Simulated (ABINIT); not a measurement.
## A GW chain in ABINIT: BeTe (F-43m)

Aim: the G0W0 gap of BeTe (F-43m) on PBE, step by step.

Main program and level: ABINIT 10.8.3; PBE and many-body steps on it, plane waves.

**Experimental background.**

- Gap 2.8 eV: absolute (indirect, Gamma to X) gap, second literature value; film (quoted from earlier experiment) (quoted in “The band structure of BeTe - a combined experimental and theoretical study”, 1997, arxiv:cond-mat/9712266).

- Gap 2.7 eV: absolute (indirect, Gamma to X) gap; bulk crystal (quoted from earlier experiment) (quoted in “The band structure of BeTe - a combined experimental and theoretical study”, 1997, arxiv:cond-mat/9712266).

## Step 1: Starting point

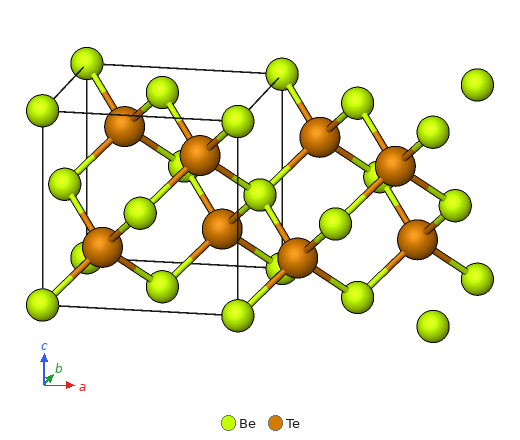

The starting structure, seen slightly off an axis (beryllium green, tellurium orange). 2×1×1 cells are drawn. This picture shows the conventional cell, with its axes. Bonds to atoms that aren't drawn are left out. Some periodic images of atoms are drawn too.

The cell and positions are those that the Materials Project relaxed with its own functionals (PBE, PBE+U or r2SCAN), kept fixed. Spin-orbit coupling is left out unless a step names it.

## Step 2: Ground state

This step: ABINIT 10.8.3; DFT, PBE, plane waves, norm-conserving pseudopotentials.

The ground-state density comes first.

The input, run.abi:

```
acell 3*1.0 Angstrom
rprim 
  -0.000000000000 2.831458787600 2.831458787600
  2.831458787600 0.000000000000 2.831458787600
  2.831458787600 2.831458787600 0.000000000000
ntypat 2
znucl 4 52
natom 2
typat 1 2
xred 
  0.000000000000 0.000000000000 0.000000000000
  0.750000000000 0.750000000000 0.750000000000
pp_dirpath "pseudos"
pseudos "Be.upf, Te.upf"
ecut 38
ngkpt 6 6 6
nshiftk 1
shiftk 0 0 0
kptopt 1
chksymbreak 0
nband 15
occopt 1
tolvrs 1e-10
nstep 60
prtwf 0
optforces 0
optstress 0
indata_prefix "in"
outdata_prefix "out"
tmpdata_prefix "tmp"
```

Launch:

```bash
> OMP_NUM_THREADS=1 mpirun -n 8 abinit run.abi > log
```

Numbers of over 12 decimals in the logs are rounded to 6 here.

Output:

```text
.Version 10.8.3 of ABINIT. v10.8.2 released Aug 2026.

 Symmetries : space group F-4 3 m (#216); Bravais cF (face-center cubic)
================================================================================
 Values of the parameters that define the memory need of the present run
     intxc =       0    ionmov =       0      iscf =       7    lmnmax =       6
     lnmax =       6     mgfft =      45  mpssoang =       3    mqgrid =    3001
     natom =       2  nloc_mem =       1    nspden =       1   nspinor =       1
    nsppol =       1      nsym =      24    n1xccc =    2501    ntypat =       2
    occopt =       1   xclevel =       2
-    mband =          15        mffmem =           1         mkmem =           2
       mpw =        3455          nfft =       91125          nkpt =          16
================================================================================
  Rough estimation (10% accuracy) of disk space for files :
================================================================================

--------------------------------------------------------------------------------
------------- Echo of variables that govern the present computation ------------
--------------------------------------------------------------------------------
 -outvars: echo values of preprocessed input variables --------
            acell      1.8897261259E+00  1.8897261259E+00  1.8897261259E+00 Bohr

      chksymbreak           0
             ecut      3.80000000E+01 Hartree
-          fftalg         312

              ixc     -101130
              kpt      0.00000000E+00  0.00000000E+00  0.00000000E+00
                       1.66666667E-01  0.00000000E+00  0.00000000E+00
                       3.33333333E-01  0.00000000E+00  0.00000000E+00
                       5.00000000E-01  0.00000000E+00  0.00000000E+00
                       1.66666667E-01  1.66666667E-01  0.00000000E+00
                       3.33333333E-01  1.66666667E-01  0.00000000E+00
                       5.00000000E-01  1.66666667E-01  0.00000000E+00
                      -3.33333333E-01  1.66666667E-01  0.00000000E+00
                      -1.66666667E-01  1.66666667E-01  0.00000000E+00
   [... 5 further rows ...]
                      -3.33333333E-01  3.33333333E-01  1.66666667E-01
                      -3.33333333E-01  5.00000000E-01  1.66666667E-01
         kptrlatt        6    0    0      0    6    0      0    0    6
          kptrlen      4.54020393E+01
P           mkmem           2
            natom           2
            nband          15
            ngfft          45      45      45
             nkpt          16
            nstep          60
             nsym          24
           ntypat           2
              occ      2.000000  2.000000  2.000000  2.000000  2.000000  2.000000
                       2.000000  2.000000  2.000000  2.000000  0.000000  0.000000
[...]
optforces           0
        optstress           0
            prtwf           0
            rprim     -0.0000000000E+00  2.8314587876E+00  2.8314587876E+00
[...]
spgroup         216

           tolvrs      1.00000000E-10

             xred      0.0000000000E+00  0.0000000000E+00  0.0000000000E+00
[...]
znucl        4.00000   52.00000

================================================================================

 chkinp: Checking input parameters for consistency.

================================================================================
== DATASET  1 ==================================================================
-   mpi_nproc: 8, omp_nthreads: 1 (-1 if OMP is not activated)

--- !DatasetInfo
iteration_state: {dtset: 1, }
dimensions: {natom: 2, nkpt: 16, mband: 15, nsppol: 1, nspinor: 1, nspden: 1, mpw: 3455, }
cutoff_energies: {ecut:  38.0, pawecutdg:  -1.0, }
electrons: {nelect:   2.00000000E+01, charge:   0.00000000E+00, occopt:   1.00000000E+00, tsmear:   1.00000000E-02, }

 Real(R)+Recip(G) space primitive vectors, cartesian coordinates (Bohr,Bohr^-1):
 R(1)=  0.0000000  5.3506816  5.3506816  G(1)= -0.0934460  0.0934460  0.0934460
 R(2)=  5.3506816  0.0000000  5.3506816  G(2)=  0.0934460 -0.0934460  0.0934460
 R(3)=  5.3506816  5.3506816  0.0000000  G(3)=  0.0934460  0.0934460 -0.0934460
 Unit cell volume ucvol=  3.0637783E+02 bohr^3
 Angles (23,13,12)=  6.00000000E+01  6.00000000E+01  6.00000000E+01 degrees

 getcut: wavevector=  0.0000  0.0000  0.0000  ngfft=  45  45  45
         ecut(hartree)=     38.000   => boxcut(ratio)=   2.09542

--- Pseudopotential description ------------------------------------------------
- Be Generated using ONCVPSP code by D. R. Hamann
-  4.00000   4.00000  171031                  znucl, zion, pspdat
12 -101130 1 -1 1358                          pspcod,pspxc,lmax,lloc,mmax
     nproj     2     2     0
  pspatm : epsatm=    3.09777737
         --- l  ekb(1:nproj) -->
[...]
pspatm: atomic psp has been read  and splines computed

- Te Generated using ONCVPSP code by D. R. Hamann
- 52.00000  16.00000  171031                  znucl, zion, pspdat
12 -101130 2 -1 1294                          pspcod,pspxc,lmax,lloc,mmax
     nproj     2     2     2
  pspatm : epsatm=   36.72599971
         --- l  ekb(1:nproj) -->
[...]
2   -5.988876   -1.858037
 pspatm: atomic psp has been read  and splines computed

   7.96475542E+02                                ecore*ucvol(ha*bohr**3)
--------------------------------------------------------------------------------

_setup2: Arith. and geom. avg. npw (full set) are    3424.838    3424.812

================================================================================

--- !BeginCycle
iteration_state: {dtset: 1, }
solver: {iscf: 7, nstep: 60, nline: 4, wfoptalg: 0, }
tolerances: {tolvrs: 1.00E-10, }

     iter   Etot(hartree)      deltaE(h)  residm     vres2
 ETOT  1  -118.80000373286    -1.188E+02 8.130E-02 2.368E+01
 ETOT  2  -118.83971586962    -3.971E-02 2.669E-03 8.931E-01
 ETOT  3  -118.83980227188    -8.640E-05 1.116E-03 6.953E-02
 ETOT  4  -118.83980847560    -6.204E-06 7.516E-04 4.313E-03
 ETOT  5  -118.83980860958    -1.340E-07 1.677E-04 5.025E-04
 ETOT  6  -118.83980862433    -1.475E-08 2.152E-04 1.964E-05
 ETOT  7  -118.83980862530    -9.757E-10 1.035E-04 5.380E-07
 ETOT  8  -118.83980862534    -3.766E-11 1.435E-04 3.658E-08
 ETOT  9  -118.83980862534    -2.601E-12 6.010E-05 9.757E-10
 ETOT 10  -118.83980862534     1.137E-12 8.037E-05 7.762E-12

 At SCF step   10       vres2   =  7.76E-12 < tolvrs=  1.00E-10 =>converged.

--- !ResultsGS
iteration_state: {dtset: 1, }
comment   : Summary of ground state results
lattice_vectors:
- [ -0.0000000,   5.3506816,   5.3506816, ]
- [  5.3506816,   0.0000000,   5.3506816, ]
- [  5.3506816,   5.3506816,   0.0000000, ]
lattice_lengths: [   7.56701,    7.56701,    7.56701, ]
lattice_angles: [ 60.000,  60.000,  60.000, ] # degrees, (23, 13, 12)
lattice_volume:   3.0637783E+02
convergence: {deltae:  1.137E-12, res2:  7.762E-12, residm:  8.037E-05, diffor:  0.000E+00, }
etotal    :  -1.18839809E+02
entropy   :   0.00000000E+00
fermie    :   1.46115151E-01
cartesian_stress_tensor: null
pressure_GPa: null
xred      :
- [  0.0000E+00,   0.0000E+00,   0.0000E+00, Be]
- [  7.5000E-01,   7.5000E-01,   7.5000E-01, Te]
cartesian_forces: null
force_length_stats: {min: null, max: null, mean: null, }

 Integrated electronic density in atomic spheres:
 ------------------------------------------------
 Atom  Sphere_radius  Integrated_density
    1        2.00000          3.00127198
    2        2.00000         11.98140201
================================================================================

 ----iterations are completed or convergence reached----

 Mean square residual over all n,k,spin=   34.510E-08; max=  80.367E-06
 reduced coordinates (array xred) for    2 atoms
       0.000000000000      0.000000000000      0.000000000000
       0.750000000000      0.750000000000      0.750000000000
 rms dE/dt=  0.0000E+00; max dE/dt=  0.0000E+00; dE/dt below (all hartree)
    1       0.000000000000      0.000000000000      0.000000000000
    2       0.000000000000      0.000000000000      0.000000000000

 cartesian coordinates (angstrom) at end:
    1      0.000000     0.000000     0.000000
    2      4.247188     4.247188     4.247188
 length scales=  1.889726125908  1.889726125908  1.889726125908 bohr
              =  1.000000000000  1.000000000000  1.000000000000 angstroms
 prteigrs : about to open file out_EIG
 Fermi (or HOMO) energy (hartree) =   0.14612   Average Vxc (hartree)=  -0.34999
 Eigenvalues (hartree) for nkpt=  16  k points:
 kpt#   1, nband= 15, wtk=  0.00463, kpt=  0.0000  0.0000  0.0000 (reduced coord)
  -3.54287   -1.18620   -1.18620   -1.18620   -1.18581   -1.18581   -0.30187    0.14612
   0.14612    0.14612    0.28053    0.28053    0.28053    0.28269    0.45658
 prteigrs : prtvol=0 or 1, do not print more k-points.

--- !EnergyTerms
iteration_state     : {dtset: 1, }
comment             : Components of total free energy in Hartree
kinetic             :  6.55628438533196E+01
hartree             :  3.03096091465812E+01
xc                  : -2.70571577544668E+01
Ewald energy        : -6.30634738610019E+01
psp_core            :  2.59965138045043E+00
local_psp           : -8.88888938828786E+01
non_local_psp       : -3.83023875073446E+01
total_energy        : -1.18839808625341E+02
total_energy_eV     : -3.23379593390261E+03
band_energy         : -1.91967356984565E+01

== END DATASET(S) ==============================================================
================================================================================

 -outvars: echo values of variables after computation  --------
           etotal     -1.1883980863E+02
            nband          15
             nkpt          16
          spgroup         216
 [... the other variables as echoed above ...]

 Calculation completed.
```

It took 5.4 s on 8 MPI ranks of Arm Neoverse V2, shared host; peak memory 0.61 GiB; 42 s of CPU time.

Numbers from this step:

```yaml
total_energy: -3233.7959 eV
gap: 2.028 eV
k_of_the_valence_top: 0, 0, 0
k_of_the_conduction_bottom: 0.5, 0.5, 0
least_direct_gap: 3.657 eV
```

The gap is indirect, with the least direct gap 1.63 eV higher.

(Continued in part 2 of 3.)

[Paths, hosts, dates, memory and timing lines, banners, echoed tables and standing remarks are left out of the program output.]

[Logs are printed without paths, hosts, clocks, repeated set-up lines and the standing remarks that a program may print on its own settings, such as how far it seeks lower states.]

[Runs of the session that timed out or met a known fault of the program may be left out.]

[Hosts, paths, dates, database ids (printed as entryN), source tags and the programs' standing remarks are cut or masked in the printed files.]

[G0W0 gaps are taken among the corrected bands and points alone; a level outside them can change the order at an edge.]

[Where the unnamed code stands beside ABINIT at settings called matched, ABINIT's density can come from a denser mesh and the files from another edition; pairs whose starting gaps differed by over 0.03 eV were left out, so agreement reads better than it is.]
